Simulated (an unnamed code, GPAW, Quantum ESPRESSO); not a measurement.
## Bands by layer and vacuum level of the (100) face of CsCl-type TiAl (6-atom slab)

Wanted: the bands by layer, the work function or ionisation potential, and valence spectra of the (100) face of CsCl-type TiAl (6-atom slab).

Calculated with the unnamed code, Quantum ESPRESSO 7.5 and GPAW 26.7.0; DFT, LDA, plane-wave PAW, default files, scalar-relativistic, in the first sound run; inputs show where later runs differ.

## (1) Starting point

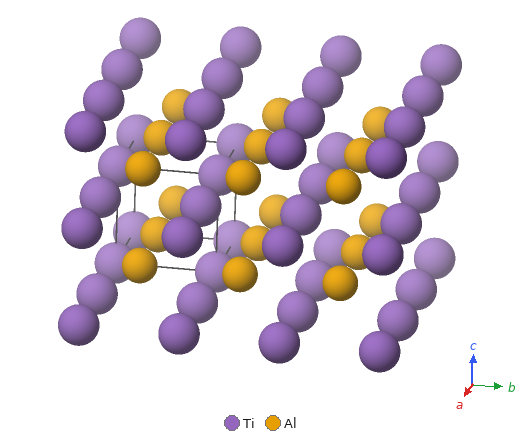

The starting structure, seen slightly off an axis (titanium purple, aluminium orange). 3×3×2 cells are drawn. Some periodic images of atoms are drawn too.

## (2) The crystal that the slab is cut from

The crystal itself, as given and without relaxation, is the reference for what the surface changes.

input.yaml

```yaml
crystal:
  lattice:
    - [3.179064, 0.0, 0.0]
    - [0.0, 3.179064, 0.0]
    - [0.0, 0.0, 3.179064]
  atoms:
    - { symbol: Ti, position: [0.0, 0.0, 0.0] }
    - { symbol: Al, position: [0.5, 0.5, 0.5] }
kpoints:
  mp_grid: { grid: [12, 12, 12] }
scf:
  occupations: { method: fermi_dirac, width: 0.05 }
  n_extra_bands: 12
hamiltonian:
  xc: lda
  pseudopotentials: { kind: paw }
output:
  forces: true
  stress: true
  efg: { contact_densities: true }
  dos:
    projected: true
    de: 0.05
    e_range: [-30, 12]
    nscf_kmesh: { grid: [18, 18, 18] }
```

Launch:

```console
$ dft run input.yaml --threads 8 --pin off --max-ram 14336MiB --backend cpu --events-out ev --progress --plain --runs-dir out
```

Numbers of over 12 decimals in the logs are rounded to 6 here.

Log:

```text
scf.n_extra_bands = 12 over 8 filled bands (N_el = 15.0): the run solves 20 bands
Engine: dft, x86_64-unknown-linux-gnu
Pseudopotentials: kind: paw
Pseudopotential: Ti, paw, valence charge 12, recommended cutoff 420 eV (normal), Ti.paw
Pseudopotential: Al, paw, valence charge 3, recommended cutoff 420 eV (normal), Al.paw
Functional definition: SPW92
  exchange = slater_x
  correlation = pw_c
Crystal: 2 atoms, lattice volume = 32.129 Å³
Basis set: ecut = 420 eV, 619 PW (Γ)
Bands: 20, of which v1, the nominal top of the filled ones, is band 8 counted from 1 (7 counted from 0)
Symmetry: 48 space group operations
Space group: Pm-3m (ITA 221), of the structure as read, at distance tolerance 3.2e-5 Å
k-points: 84 of 1728
Non-local potential: Ti, projectors of the file, l = 0: 3, l = 1: 2, l = 2: 3, l = 3: 1
Non-local potential: Al, projectors of the file, l = 0: 2, l = 1: 2, l = 2: 1
PAW form: soft (Blöchl's): semilocal exchange-correlation on the pseudo side does not see the compensation charge
PAW frozen core: Ti, regenerated for the run's functional, and the local potential with it (the file was generated under x = pbe(κ = 0.804, μ = 0.219515), c = pbe(β = 0.066725))
PAW frozen core: Al, regenerated for the run's functional, and the local potential with it (the file was generated under x = pbe(κ = 0.804, μ = 0.219515), c = pbe(β = 0.066725))
PAW one-centre angular grid: Ti, 590 points (default); XC on 64 Gauss nodes
PAW one-centre angular grid: Al, 110 points (default); XC on 64 Gauss nodes
Initial density: superposition of atomic densities (neutral atoms: chi_scale 0, normalization atom), corrected by the library's trained network
Initial wavefunctions: pseudopotential atomic-orbital guess
Functional: x = slater, c = lda
SCF iter   1: F=—  HF=-2963.721733 eV  |F-HF|=—  |Δ(HF+E_count)|=         —  Δρ=7.86e-3  dr2=3.13e-2  ethr=1.77e-3  ⟨swp⟩=5.0  Hψ=7428  notcnv=0  defer=123
preconditioner: auto → none  [metal: Δε(μ)=0.008 eV  Ē_g=11.732 eV  σ=0.050 eV  W_gap=0.04  n_scr=6 (ndim 8)  ℏωp=17.3 eV  f_vac=0.000  D(μ)=2.78/eV (n_scr^D=32)  sad-step TF]
SCF iter   2: F=—  HF=-2963.718942 eV  |F-HF|=—  |Δ(HF+E_count)|=   2.79e-3  Δρ=5.97e-3  dr2=1.98e-2  ethr=2.09e-4  ⟨swp⟩=1.0  Hψ=2352  notcnv=0  defer=288
SCF iter   3: F=—  HF=-2963.714524 eV  |F-HF|=—  |Δ(HF+E_count)|=   4.42e-3  Δρ=9.52e-4  dr2=3.67e-4  ethr=1.32e-4  ⟨swp⟩=2.0  Hψ=1938  notcnv=0  defer=288
SCF iter   4: F=—  HF=-2963.714468 eV  |F-HF|=—  |Δ(HF+E_count)|=   5.55e-5  Δρ=6.91e-5  dr2=1.03e-6  ethr=2.45e-6  ⟨swp⟩=1.7  Hψ=1471  notcnv=0  defer=288
SCF iter   5: F=—  HF=-2963.714466 eV  |F-HF|=—  |Δ(HF+E_count)|=   2.13e-6  Δρ=1.51e-5  dr2=4.50e-8  ethr=6.89e-9  ⟨swp⟩=2.0  Hψ=1994  notcnv=0  defer=288
SCF iter   6: F=-2963.714466 eV  HF=-2963.714466 eV  |F-HF|=9.90e-10  |Δ(HF+E_count)|=   6.86e-9  Δρ=2.05e-6  dr2=1.27e-9  ethr=3.00e-10  ⟨swp⟩=5.4  Hψ=6576  notcnv=0
SCF 1 converged in 6 iterations: F = -2963.714466 eV  dr2 = 1.27e-9
  greatest PAW one-centre occupation: 0.999 electrons in one spin orbital (limit 2), on the Ti atom at site 0 (counted from 0), in its partial waves of l = 0
NSCF: frozen V_eff on 220 k-points
SCF converged after 6 iterations
Free energy (F): -2963.714466 eV
Harris-Foulkes:  -2963.714466 eV  (|F-HF|=9.90e-10)
Internal energy: -2963.692217 eV  (E = F + TS)
E sigma→0 (E₀):  -2963.703342 eV
Entropy (-TS):   -0.022249 eV (-11.124 meV/atom)
Fermi energy:    11.166006 eV
--- Per-component energies (eV) ---
  E_band       = -163.664256
  E_kinetic    = 296.372001
  E_local      = -1026.233962  (includes V_loc(G=0)·N_el)
  E_nonlocal   = 23.879316
  E_hartree    = 435.059562
  E_xc         = -136.362598
  E_vxc        = -151.400701  (∫ρ·V_xc dr)
  E_paw        = -1442.874488  (= ΣΔE_a)
  E_vpaw       = -176.398660  (= ΣTr[D̂ρ^β])
  E_aug_tail   = 0.000105  (compensation charges beyond the density's cutoff)
  E_ewald      = -1113.913820
  E_core_change = 0.381667  (= ΣΔE_core)
  E_smearing   = -0.022249  (= −TS)
  E_closure    = 0.000000  (closes the sum)
  Σ components = -2963.714466   (vs F -2963.714466, Δ=0.00e0)
--- Forces (eV/Å), atoms counted from 1 ---
  atom   1  Ti    -0.00000000    -0.00000000    -0.00000000
  atom   2  Al     0.00000000    -0.00000000     0.00000000
  max |Σ_I F_I| component: 4.56e-31 eV/Å
--- Stress (GPa, compression-positive) ---
       -5.837134      -0.000000      -0.000000
       -0.000000      -5.837134      -0.000000
        0.000000      -0.000000      -5.837134
  P = ⅓ Tr σ = -5.8371 GPa (-58.371 kbar)
--- PAW observables at the nuclei: V_zz in 10²¹ V/m², potentials from the cell's mean, atoms counted from 1 ---
  atom   1  Ti V_zz =    -0.000000   η = 0.0000   by run symmetry: forbidden
            electrostatic potential = -2529.638330 V   contact ρ = 56418.795229 e/Å³
  atom   2  Al V_zz =    +0.000000   η = 0.0000   by run symmetry: forbidden
            electrostatic potential = -1233.243159 V   contact ρ = 9985.858086 e/Å³
--- Band table (eV; the first three rows and the last of 84) ---
  k-point 0: bands = [... 4 lower, 1.9610, 9.7502, 9.7502, 12.9175, 12.9175, 12.9175, 15.5796, 15.5796, ... 8 higher]
  k-point 1: bands = [... 4 lower, 2.0719, 9.6956, 9.7994, 12.7310, 12.7310, 12.9309, 15.1265, 15.8468, ... 8 higher]
  k-point 2: bands = [... 4 lower, 2.4001, 9.4461, 9.9390, 12.3283, 12.3283, 12.9677, 14.3548, 16.4959, ... 8 higher]
  k-point 83: bands = [... 4 lower, 8.0905, 8.0905, 8.0905, 11.7202, 13.9723, 13.9723, 14.1462, 14.1462, ... 8 higher]
```

Elapsed: 2.6 s, on 8 threads of AMD EPYC 7B13 (Zen 3), shared host; peak memory 0.45 GiB; 7.9 s of CPU time.

The column dr2 measures how far the density is from self-consistency, as an energy; F and HF (Harris–Foulkes) agree once it is small.

This step gave:

- free energy: -2963.7145 eV
- energy at zero smearing: -2963.7033 eV
- smearing term TS: 0.02225 eV
- Fermi energy: 11.17 eV
- symmetry operations: 48
- pressure: -5.837 GPa
- zero of energy: Fermi level
- share of occupied states in no projected shell: 0.0128 of the occupied states in the window
- DOS at the Fermi level: 2.8 states/eV/cell

The DOS has structure finer than the step of the table below, so its rows give means over 2 eV, whole bins alone (the curve runs from -10.7 to 11.9 eV). Peaks (eV: height): total 0.0: 2.86, 0.6: 3.80, 0.9: 4.87, 2.9: 4.97; Ti 3d 0.0: 2.39, 0.6: 3.21, 0.9: 4.23, 2.9: 3.89; Al 3p -2.8: 0.951, -2.0: 0.798, 2.9: 0.709, 6.6: 0.839; Al 3s -6.0: 0.366, 4.5: 0.673; Ti 4s -2.8: 0.128, 0.0: 0.139, 4.7: 0.327, 8.0: 0.210.

* holds the states left over by the projection beside any projected weight of its own. Table of DOS by E, zero at the Fermi level; means over each step; values in states/eV/cell:

```tsv
E (eV)	total	Ti 3d	Al 3p	Al 3s	Ti 4s	Ti 4p*
-8	0.237	0.00452	0.0438	0.0825	0.103	0.00342
-6	0.592	0.101	0.144	0.266	0.0674	0.0134
-4	0.532	0.153	0.225	0.0879	0.0590	0.00798
-2	1.46	0.749	0.602	0.0384	0.0376	0.0334
0	2.30	1.93	0.219	0.0149	0.0718	0.0693
2	1.35	1.07	0.131	0.0626	0.0171	0.0730
4	1.27	0.562	0.297	0.256	0.0830	0.0775
6	1.24	0.254	0.505	0.120	0.158	0.208
8	1.22	0.103	0.421	0.0173	0.169	0.509
10	1.01	0.0314	0.104	0.00993	0.0703	0.796
```

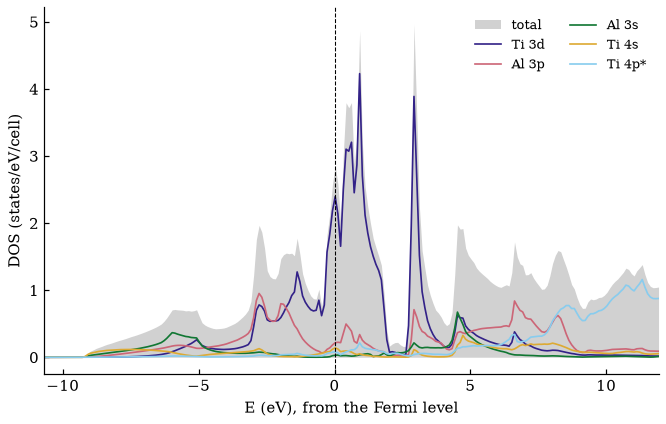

DOS against E.

Maxima picked by a test of local sharpness, so broad peaks and shoulders can be missing; peaks within 0.45 eV of a curve's cut are left out. Valence peaks, by row:

```tsv
photon energy (eV)	binding energy (eV)	height (% of the maximum within 13 eV)	main shell	its share (%)
21.2	5.15	22.63	Ti 3d	81.48
21.2	2.6	59.47	Ti 3d	95.41
21.2	1.35	87.94	Ti 3d	98.72
21.2	0.25	100	Ti 3d	99.13
150	5.2	25.74	Ti 3d	69.85
150	2.6	66.4	Ti 3d	84.35
150	1.35	91.12	Ti 3d	94.03
150	0.25	100	Ti 3d	97.83
1254	5.8	100	Al 3s	80.2
1254	2.7	78.64	Ti 3d	39.7
1254	1.5	66.27	Ti 3d	70.66
1254	0.25	70.6	Ti 3d	78.49
1487	5.85	100	Al 3s	81.4
1487	2.75	69.87	Ti 3d	33.29
1487	1.55	53.46	Ti 3d	65.13
1487	0.25	57.61	Ti 3d	73.3
9252	5.9	100	Al 3s	79.89
9252	2.85	47.24	Ti 4s	57.35
9252	0.25	22.04	Ti 4s	82.01
```

The spectra weight each projected shell by its atomic cross section (Dirac–Hartree–Slater) and angular factor, for linear light with the analyser at 0° from the polarisation. Broadening, on top of any smearing of the DOS itself: a Gaussian of 0.45 eV and a Lorentzian of 0.2 eV plus 0 times the binding energy (full widths), Fermi edge at 20 K. Curves are cut 10 eV under the photon energy, above any shell that the free atom's threshold puts out of reach, or at the lower edge of the window: 10.7 eV at 21.2 eV, 10.7 eV at 150 eV, 10.7 eV at 1253.6 eV, 10.7 eV at 1486.7 eV and 10.7 eV at 9251.7 eV. Dipole terms alone, which is rough above 3 keV; no background, satellites or final-state effects.

How the area divides among the shells (%):

```tsv
shell	21.2 eV	150 eV	1253.6 eV	1486.7 eV	9251.7 eV
Ti 4s	1.5	1.7	17.2	19.6	40.9
Ti 3d	92.8	84.5	29.1	23.7	1.1
Al 3s	4.4	6.0	43.9	47.8	56.5
Al 3p	1.1	7.6	8.8	7.9	1.1
```

Cross sections used, in Mb an electron:

```tsv
shell	21.2 eV	150 eV	1253.6 eV	1486.7 eV	9251.7 eV
Ti 4s	0.081	0.013	3.2e-4	2.3e-4	3.3e-6
Ti 3d	2.5	0.16	1.7e-4	9.2e-5	4.2e-8
Al 3s	0.15	0.028	5.1e-4	3.5e-4	2.9e-6
Al 3p	0.070	0.018	6.9e-5	4.0e-5	5.9e-8
```

At this lattice the functional leaves a pressure of -5.8 GPa, which narrows the bands against the functional's own equilibrium. At the Fermi level the DOS is 2.80 states/eV a cell, and on the broadened curves Ti 3d holds 84 % of the total there.

[end of part 1 of 7]

[Logs are printed without paths, hosts, clocks, repeated set-up lines and the standing remarks that a program may print on its own settings, such as how far it seeks lower states.]

[Hosts, paths, dates, database ids (printed as entryN), source tags and the programs' standing remarks are cut or masked in the printed files.]

[Maps of the electrostatic potential energy from the unnamed code leave out the sawtooth potential of an applied field or a dipole correction, so their vacuum need not be flat; work functions include it.]
